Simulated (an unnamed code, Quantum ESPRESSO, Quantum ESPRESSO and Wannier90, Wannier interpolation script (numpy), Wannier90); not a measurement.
# CdAu: spin Hall conductivity from Wannier functions

How well does CdAu turn a charge current into a spin current?

Main program and level: Quantum ESPRESSO and Wannier90; PBE, plane waves, spinors with spin–orbit coupling; Wannier interpolation.

**1. Set-up**

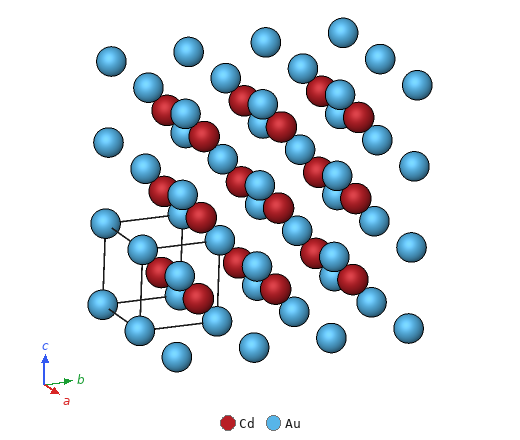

The cell as given, slightly off an axis (cadmium red, gold blue). 2×3×3 cells are drawn. Some periodic images of atoms are drawn too.

The cell is taken from the Crystallography Open Database. 

**2. The state with spin–orbit coupling**

Without spin–orbit coupling the spin Hall conductivity of a non-magnetic crystal vanishes, so the run uses two-component states. It also sets the energy scale for the windows of the Wannier step.

Input file scf.in:

```
&control
  calculation = 'scf', prefix = 'w', outdir = './tmp', pseudo_dir = './pseudo'
/
&system
  ibrav = 0, nat = 2, ntyp = 2
  ecutwfc = 87
  occupations = 'smearing', smearing = 'fd', degauss = 0.003675
  nbnd = 55
  noncolin = .true., lspinorb = .true.
/
&electrons
  conv_thr = 1e-09, mixing_beta = 0.4, mixing_mode = 'plain', electron_maxstep = 100
/
CELL_PARAMETERS angstrom
 3.32000000 0.00000000 0.00000000
 0.00000000 3.32000000 0.00000000
 0.00000000 0.00000000 3.32000000
ATOMIC_SPECIES
 Cd 1.0 Cd.upf
 Au 1.0 Au.upf
ATOMIC_POSITIONS crystal
 Cd 0.50000000 0.50000000 0.50000000
 Au 0.00000000 0.00000000 0.00000000
K_POINTS automatic
 6 6 6 0 0 0
```

Run with:

```console
$ OMP_NUM_THREADS=1 mpirun -n 2 pw.x -nk 2 -in scf.in > scf.out
```

Log:

```text
[excerpt: banner, timings and solver notes left out]
Program PWSCF v.7.5 starts
     bravais-lattice index     =            0
     lattice parameter (alat)  =       6.2739  a.u.
     unit-cell volume          =     246.9510 (a.u.)^3
     number of atoms/cell      =            2
     number of atomic types    =            2
     number of electrons       =        39.00
     number of Kohn-Sham states=           55
     kinetic-energy cutoff     =      87.0000  Ry
     charge density cutoff     =     348.0000  Ry
     scf convergence threshold =      1.0E-09
     mixing beta               =       0.4000
     number of iterations used =            8  plain     mixing
     Exchange-correlation= PBE
                           (   1   4   3   4   0   0   0)
     Non magnetic calculation with spin-orbit
     celldm(1)=   6.273891  celldm(2)=   0.000000  celldm(3)=   0.000000
     celldm(4)=   0.000000  celldm(5)=   0.000000  celldm(6)=   0.000000
     crystal axes: (cart. coord. in units of alat)
               a(1) = (   1.000000   0.000000   0.000000 )
               a(2) = (   0.000000   1.000000   0.000000 )
               a(3) = (   0.000000   0.000000   1.000000 )
     reciprocal axes: (cart. coord. in units 2 pi/alat)
               b(1) = (  1.000000  0.000000  0.000000 )
               b(2) = (  0.000000  1.000000  0.000000 )
               b(3) = (  0.000000  0.000000  1.000000 )
     PseudoPot. # 1 for Cd read from file:
     ./pseudo/Cd.upf
     Pseudo is Norm-conserving + core correction, Zval = 20.0
     Generated using ONCVPSP code by D. R. Hamann
     PseudoPot. # 2 for Au read from file:
     ./pseudo/Au.upf
     Pseudo is Norm-conserving + core correction, Zval = 19.0
     Generated using ONCVPSP code by D. R. Hamann
     atomic species   valence    mass     pseudopotential
     Cd               20.00     1.00000     Cd( 1.00)
     Au               19.00     1.00000     Au( 1.00)
     48 Sym. Ops., with inversion, found
   Cartesian axes
     site n.     atom                  positions (alat units)
         1        Cd     tau(   1) = (   0.5000000   0.5000000   0.5000000  )
         2        Au     tau(   2) = (   0.0000000   0.0000000   0.0000000  )
     number of k points=    20  Fermi-Dirac smearing, width (Ry)=  0.0037
                       cart. coord. in units 2pi/alat
        k(    1) = (   0.0000000   0.0000000   0.0000000), wk =   0.0046296
        k(    2) = (   0.0000000   0.0000000   0.1666667), wk =   0.0277778
[... cut ...]
   -43.5126 -43.5126 -43.5108 -43.5108 -34.3422 -34.3422 -34.3371 -34.3371
     9.1128   9.1128   9.2430   9.2430   9.6004   9.6004  10.1121  10.1121
    10.2755  10.2755  12.5529  12.5529  12.7630  12.7630  13.5365  13.5365
    14.8529  14.8529  15.2708  15.2708  18.0122  18.0122  18.9538  18.9538
    22.3581  22.3581  22.6775  22.6775  23.8709  23.8709  24.6316  24.6316
    28.0545  28.0545  28.5714  28.5714  38.9051  38.9358  38.9492
          k = 0.3333-0.5000-0.5000 (  3376 PWs)   bands (ev):
   -87.1727 -87.1727 -84.2285 -84.2285 -50.8527 -50.8527 -49.3335 -49.3335
   -43.5133 -43.5133 -43.5115 -43.5115 -34.3443 -34.3443 -34.3392 -34.3392
     9.1394   9.1394   9.2136   9.2136   9.5740   9.5740  10.1715  10.1715
    10.4149  10.4149  12.4786  12.4786  12.6929  12.6929  13.4017  13.4017
    15.1016  15.1016  15.4786  15.4786  19.6482  19.6482  20.1357  20.1357
    20.7247  20.7247  21.0102  21.0102  24.7397  24.7397  25.1234  25.1234
    26.2509  26.2509  26.4242  26.4242  40.3965  40.4201  40.4274
          k =-0.5000-0.5000-0.5000 (  3328 PWs)   bands (ev):
   -87.1726 -87.1726 -84.2279 -84.2279 -50.8532 -50.8532 -49.3336 -49.3336
   -43.5128 -43.5128 -43.5128 -43.5128 -34.3438 -34.3438 -34.3438 -34.3438
     9.2068   9.2068   9.2068   9.2068   9.5851   9.5851  10.4261  10.4261
    10.4261  10.4261  12.4200  12.4200  12.4200  12.4200  13.1866  13.1866
    15.4963  15.4963  15.4963  15.4963  20.5815  20.5815  20.9460  20.9460
    21.5766  21.5766  22.9800  22.9800  22.9800  22.9800  24.0431  24.0431
    24.0431  24.0431  24.0624  24.0624  43.8886  43.8889  44.0811
     the Fermi energy is    18.7119 ev
!    total energy              =    -646.03603933 Ry
     estimated scf accuracy    <          4.2E-10 Ry
     smearing contrib. (-TS)   =      -0.00076123 Ry
     internal energy E=F+TS    =    -646.03527809 Ry
     The total energy is F=E-TS. E is the sum of the following terms:
     one-electron contribution =    -248.46748615 Ry
     hartree contribution      =     142.93467782 Ry
     xc contribution           =     -99.20458355 Ry
     ewald contribution        =    -441.29788621 Ry
     convergence has been achieved in   9 iterations
     XML data file, charge density, pseudopotentials, collected wavefunctions
     Called by init_run:
     Called by electrons:
     Called by c_bands:
     Called by *egterg:
     Called by h_psi:
                                        0.00s GPU  (     413 calls)
     General routines
     Parallel routines
=------------------------------------------------------------------------------=
   JOB DONE.
=------------------------------------------------------------------------------=
=------------------------------------------------------------------------------=
   JOB DONE.
=------------------------------------------------------------------------------=
```

The job ended after 59 s (2 MPI ranks of Arm Neoverse V1, shared host; 2 min of CPU time).

This step gave:

* Fermi energy: 18.71 eV

The run, held to time reversal, converged; its Fermi energy lies at 18.71 eV on this program's zero.

**3. Reference path**

A path that lies mostly off the mesh serves as the test of the interpolation.

Input file bands.in:

```
&control
  calculation = 'bands', prefix = 'w', outdir = './tmp', pseudo_dir = './pseudo', verbosity = 'low'
/
&system
  ibrav = 0, nat = 2, ntyp = 2
  ecutwfc = 87
  occupations = 'smearing', smearing = 'fd', degauss = 0.003675
  nbnd = 55
  noncolin = .true., lspinorb = .true.
/
&electrons
  conv_thr = 1e-09, mixing_beta = 0.4, mixing_mode = 'plain', electron_maxstep = 100, diago_full_acc = .true.
/
CELL_PARAMETERS angstrom
 3.32000000 0.00000000 0.00000000
 0.00000000 3.32000000 0.00000000
 0.00000000 0.00000000 3.32000000
ATOMIC_SPECIES
 Cd 1.0 Cd.upf
 Au 1.0 Au.upf
ATOMIC_POSITIONS crystal
 Cd 0.50000000 0.50000000 0.50000000
 Au 0.00000000 0.00000000 0.00000000
K_POINTS crystal_b
6
 0.00000000 0.00000000 0.00000000 10
 0.00000000 0.50000000 0.00000000 10
 0.50000000 0.50000000 0.00000000 10
 0.00000000 0.00000000 0.00000000 10
 0.50000000 0.50000000 0.50000000 10
 0.00000000 0.50000000 0.00000000 10
```

Run with:

```console
$ OMP_NUM_THREADS=1 mpirun -n 2 pw.x -nk 2 -in bands.in > bands.out
```

Log:

```text
[excerpt: banner, timings and solver notes left out]
[banner, memory and clock lines left out]
     bravais-lattice index     =            0
     lattice parameter (alat)  =       6.2739  a.u.
     unit-cell volume          =     246.9510 (a.u.)^3
     number of atoms/cell      =            2
     number of atomic types    =            2
     number of electrons       =        39.00
     number of Kohn-Sham states=           55
     kinetic-energy cutoff     =      87.0000  Ry
     charge density cutoff     =     348.0000  Ry
     Exchange-correlation= PBE
[...]
-87.1732 -87.1732 -84.2296 -84.2296 -50.8487 -50.8487 -49.3308 -49.3308
   -43.5115 -43.5115 -43.5045 -43.5045 -34.3382 -34.3382 -34.3172 -34.3172
     9.2310   9.2310   9.3553   9.3553   9.9350   9.9350   9.9400   9.9400
    10.2005  10.2005  11.7202  11.7202  12.8299  12.8299  13.4852  13.4852
    13.7638  13.7638  14.3146  14.3146  15.0177  15.0177  16.1497  16.1497
    28.1836  28.1836  29.3268  29.3268  29.6447  29.6447  29.7201  29.7201
    29.8233  29.8233  30.0082  30.0082  30.1200  30.1200  33.1117
     XML data file, pseudopotentials, collected wavefunctions
                                        0.00s GPU  (    1073 calls)
                                        0.00s GPU  (    1073 calls)
```

It took 2 min on 2 MPI ranks.

**4. States on the Wannier mesh**

This interface needs every point of a uniform mesh, without symmetry, and many empty states for the outer window.

Input file nscf.in:

```
&control
  calculation = 'nscf', prefix = 'w', outdir = './tmp', pseudo_dir = './pseudo', verbosity = 'low'
/
&system
  ibrav = 0, nat = 2, ntyp = 2
  ecutwfc = 87
  occupations = 'smearing', smearing = 'fd', degauss = 0.003675
  nbnd = 90
  noncolin = .true., lspinorb = .true.
  nosym = .true., noinv = .true.
/
&electrons
  conv_thr = 1e-09, mixing_beta = 0.4, mixing_mode = 'plain', electron_maxstep = 100, diago_full_acc = .true.
/
CELL_PARAMETERS angstrom
 3.32000000 0.00000000 0.00000000
 0.00000000 3.32000000 0.00000000
 0.00000000 0.00000000 3.32000000
ATOMIC_SPECIES
 Cd 1.0 Cd.upf
 Au 1.0 Au.upf
ATOMIC_POSITIONS crystal
 Cd 0.50000000 0.50000000 0.50000000
 Au 0.00000000 0.00000000 0.00000000
K_POINTS crystal
64
 0.0000000000 0.0000000000 0.0000000000 0.01562500
 0.0000000000 0.0000000000 0.2500000000 0.01562500
 0.0000000000 0.0000000000 0.5000000000 0.01562500
 ... (the rest of the uniform mesh)
```

Run with:

```console
$ OMP_NUM_THREADS=1 mpirun -n 2 pw.x -nk 2 -in nscf.in > nscf.out
```

Log:

```text
[excerpt: banner, timings and solver notes left out]
[banner, memory and clock lines left out]
     bravais-lattice index     =            0
     lattice parameter (alat)  =       6.2739  a.u.
     unit-cell volume          =     246.9510 (a.u.)^3
     number of atoms/cell      =            2
     number of atomic types    =            2
     number of electrons       =        39.00
     number of Kohn-Sham states=           90
     kinetic-energy cutoff     =      87.0000  Ry
     charge density cutoff     =     348.0000  Ry
[...]
37.0290  37.0290  39.4713  39.4713  41.8477  41.8477  42.3611  42.3611
    42.6979  42.6979  42.8615  42.8615  43.5521  43.5521  45.2570  45.2570
    48.7033  48.7033  48.8830  48.8830  52.4894  52.4894  52.8729  52.8729
    53.8513  53.8513  54.2306  54.2306  55.0399  55.0399  55.6033  55.6033
    56.6373  56.6373
     the Fermi energy is    19.0763 ev
     (compare with:    18.7119 eV, computed in scf)
     XML data file, pseudopotentials, collected wavefunctions
                                        0.00s GPU  (    1564 calls)
                                        0.00s GPU  (    1564 calls)
```

It took 5.8 min on 2 MPI ranks; 12 min of CPU time.

**5. The interface to Wannier90**

Overlaps between neighbouring points give spreads and the position operator; the spin matrices serve the spin current.

Input file pw2wan.in:

```
&inputpp
  outdir = './tmp', prefix = 'w', seedname = 'w'
  write_mmn = .true., write_amn = .true., write_spn = .true., spn_formatted = .true.
/
```

Run with:

```console
$ OMP_NUM_THREADS=1 mpirun -n 2 pw2wannier90.x -in pw2wan.in > pw2wannier90.out
```

Log:

```text
[excerpt: banner, timings and solver notes left out]
[banner, memory and clock lines left out]
     Reading nscf_save data
     ./tmp/w.save/
     IMPORTANT: XC functional enforced from input :
     Exchange-correlation= PBE
                           (   1   4   3   4   0   0   0)
     Any further DFT definition will be discarded
     Please, verify this is what you really want
     Reading collected, re-writing distributed wavefunctions
      Spin CASE ( non-collinear )
  Wannier mode is: standalone
  -----------------
  *** Reading nnkp
  -----------------
[...]
0.500000    0.500000    0.500000  1  1  1    1.000000
[... cut ...]
  *** Compute  A projections
  Number of local k points =       64
  AMN calculated
  ---------------
  *** Compute  M
  ---------------
  Number of local k points =       64
  MMN calculated
  ------------------
  *** Compute  Spin
  ------------------
  Number of local k points =       64
  SPIN calculated
  *** Orbital terms are not computed
  *** SHC terms are not computed
  ----------------
  *** Write bands
  ----------------
  *** Plot info is not printed
  *** Parity info is not printed
  ------------
  *** Stop pp
  ------------
     Internal routines:
     Internal routines:
```

The job ended after 59 s (2 MPI ranks).

**6. A variant**

This run tests a mistake that is easy to make.

Input file w.win:

```
num_wann = 36
num_bands = 74
exclude_bands = 1-16
dis_win_max = 53.61
dis_froz_max = 21.71
dis_num_iter = 200
dis_conv_tol = 1e-7
dis_mix_ratio = 0.8
num_iter = 200
conv_tol = 1e-6
conv_window = 4
num_print_cycles = 50
guiding_centres = true
spinors = true
spn_formatted = true
write_u_matrices = true
dis_froz_maximum = 20
begin projections
f=0.500000,0.500000,0.500000:s;p;d
f=0.000000,0.000000,0.000000:s;p;d
end projections
begin unit_cell_cart
ang
 3.32000000 0.00000000 0.00000000
 0.00000000 3.32000000 0.00000000
 0.00000000 0.00000000 3.32000000
end unit_cell_cart
begin atoms_frac
Cd 0.50000000 0.50000000 0.50000000
Au 0.00000000 0.00000000 0.00000000
end atoms_frac
mp_grid = 4 4 4
begin kpoints
 0.0000000000 0.0000000000 0.0000000000
 0.0000000000 0.0000000000 0.2500000000
 0.0000000000 0.0000000000 0.5000000000
 ... (the rest of the uniform mesh)
end kpoints
```

Run with:

```console
$ OMP_NUM_THREADS=1 wannier90.x w > wannier90_bad.out
```

Log:

```text
[excerpt: banners, tables of k-points and intermediate centres left out]
The following section of file w.win contained unrecognised keywords
 dis_froz_maximum = 20
 Exiting.......
 Unrecognised keyword(s) in input file, see also output file
 (rank: 0)
```

The input was rejected at the start.

The program's message: “Unrecognised keyword(s) in input file, see also output file”

A key was misspelt on purpose.

Wannier90 stops at any keyword that it doesn't know. The line has to be spelt as in its list of keywords or removed.

**7. Subspace and localisation**

Wannier90 first disentangles the subspace, then fixes the gauge.

Edit w.win of step 6 so:

```diff
@@ -16,3 +16,2 @@
 write_u_matrices = true
-dis_froz_maximum = 20
 begin projections
```

Run with:

```console
$ OMP_NUM_THREADS=1 mpirun -n 2 wannier90.x w > wannier90.out
```

Log:

```text
[excerpt: banners, tables of k-points and intermediate centres left out]
                                    SYSTEM
                                    ------
                              Lattice Vectors (Ang)
                    a_1     3.320000   0.000000   0.000000
                    a_2     0.000000   3.320000   0.000000
                    a_3     0.000000   0.000000   3.320000
                   Unit Cell Volume:      36.59437  (Ang^3)
                        Reciprocal-Space Vectors (Ang^-1)
                    b_1     1.892526   0.000000   0.000000
                    b_2     0.000000   1.892526   0.000000
                    b_3     0.000000   0.000000   1.892526
 *----------------------------------------------------------------------------*
 |   Site       Fractional Coordinate          Cartesian Coordinate (Ang)     |
 +----------------------------------------------------------------------------+
 | cd   1   0.50000   0.50000   0.50000   |    1.66000   1.66000   1.66000    |
 | au   1   0.00000   0.00000   0.00000   |    0.00000   0.00000   0.00000    |
 *----------------------------------------------------------------------------*
                                ------------
                                K-POINT GRID
                                ------------
             Grid size =  4 x  4 x  4      Total points =   64
 *---------------------------------- MAIN ------------------------------------*
 |  Number of Wannier Functions               :                36             |
 |  Number of Objective Wannier Functions     :                36             |
 |  Number of input Bloch states              :                74             |
[... cut ...]
  WF centre and spread    4  (  1.681947,  1.653244,  0.991254 )     1.00197129
  WF centre and spread    5  (  2.325795,  1.667569,  1.660413 )     1.00147343
  WF centre and spread    6  (  0.980682,  1.659277,  1.672988 )     1.01798635
  WF centre and spread    7  (  1.665695,  0.995106,  1.660933 )     1.00135470
  WF centre and spread    8  (  1.682181,  2.340824,  1.669342 )     1.01914764
  WF centre and spread    9  (  1.649749,  2.324090,  1.659366 )     1.00016575
  WF centre and spread   10  (  2.293701,  1.607773,  1.650290 )     0.97933544
  WF centre and spread   11  (  1.660687,  1.660003,  1.659983 )     0.52721112
  WF centre and spread   12  (  1.628873,  1.659732,  1.659335 )     0.53608299
  WF centre and spread   13  (  1.659999,  1.659157,  1.659998 )     0.52730010
  WF centre and spread   14  (  1.659871,  1.674018,  1.657350 )     0.52910995
  WF centre and spread   15  (  0.996902,  1.652485,  1.659936 )     0.99846815
  WF centre and spread   16  (  1.638222,  1.017904,  1.656964 )     0.98138196
  WF centre and spread   17  (  1.662553,  1.660143,  1.660026 )     0.52741368
  WF centre and spread   18  (  1.664905,  1.688368,  1.660382 )     0.53487807
  WF centre and spread   19  (  0.001419, -0.750504, -0.002419 )     1.06098818
  WF centre and spread   20  ( -0.750365, -0.002284,  0.000461 )     1.05967336
  WF centre and spread   21  (  0.001036, -0.001846,  0.750610 )     1.05596636
  WF centre and spread   22  ( -0.000441,  0.000088, -0.750766 )     1.05897787
  WF centre and spread   23  ( -0.750835, -0.001253,  0.000956 )     1.05894865
  WF centre and spread   24  (  0.750988,  0.001867, -0.000291 )     1.05819918
  WF centre and spread   25  ( -0.001019,  0.751171,  0.001994 )     1.05908155
  WF centre and spread   26  ( -0.001830,  0.750875,  0.000102 )     1.06012124
  WF centre and spread   27  ( -0.001060,  0.001925, -0.750734 )     1.06201241
  WF centre and spread   28  (  0.000468, -0.000197,  0.750628 )     1.05929979
  WF centre and spread   29  (  0.000010,  0.000015,  0.000057 )     0.77572825
  WF centre and spread   30  ( -0.000047,  0.000002, -0.000160 )     0.77568900
  WF centre and spread   31  ( -0.000008,  0.000081,  0.000373 )     0.77576571
  WF centre and spread   32  (  0.000016, -0.000002, -0.000073 )     0.77576221
  WF centre and spread   33  (  0.750692,  0.001146, -0.001111 )     1.06051947
  WF centre and spread   34  (  0.001984, -0.750657,  0.000017 )     1.05921927
  WF centre and spread   35  ( -0.000299,  0.000013, -0.000008 )     0.77586746
  WF centre and spread   36  (  0.000012,  0.000404, -0.000006 )     0.77571461
  Sum of centres and spreads ( 29.877525, 29.883229, 29.879336 )    32.54918268
         Spreads (Ang^2)       Omega I      =    26.359161732
        ================       Omega D      =     0.005537030
                               Omega OD     =     6.184483922
    Final Spread (Ang^2)       Omega Total  =    32.549182685
 Writing checkpoint file w.chk... done
 *---------------------------------------------------------------------------*
 |                               PLOTTING                                    |
 *---------------------------------------------------------------------------*
 *===========================================================================*
 *===========================================================================*
 All done: wannier90 exiting
```

This step gave:

```
gauge-invariant spread : 26.36 Å²
diagonal spread        : 0.005537 Å²
off-diagonal spread    : 6.184 Å²
total spread           : 32.55 Å²
```

(Part 1 of 2 ends here.)

[Logs and program files are shortened in this print: banners, set-up blocks, solver, clock and traceback lines can be left out without a mark of their own.]

[Logs are printed without paths, hosts, clocks, repeated set-up lines and the standing remarks that a program may print on its own settings, such as how far it seeks lower states.]

[Hosts, paths, dates, database ids (printed as entryN), source tags and the programs' standing remarks are cut or masked in the printed files.]

[Where a cell is said to come from a database of computed structures, the database is the Materials Project.]

[Lattice constants of own cells that a recipe calls measured were typed without a cited source.]
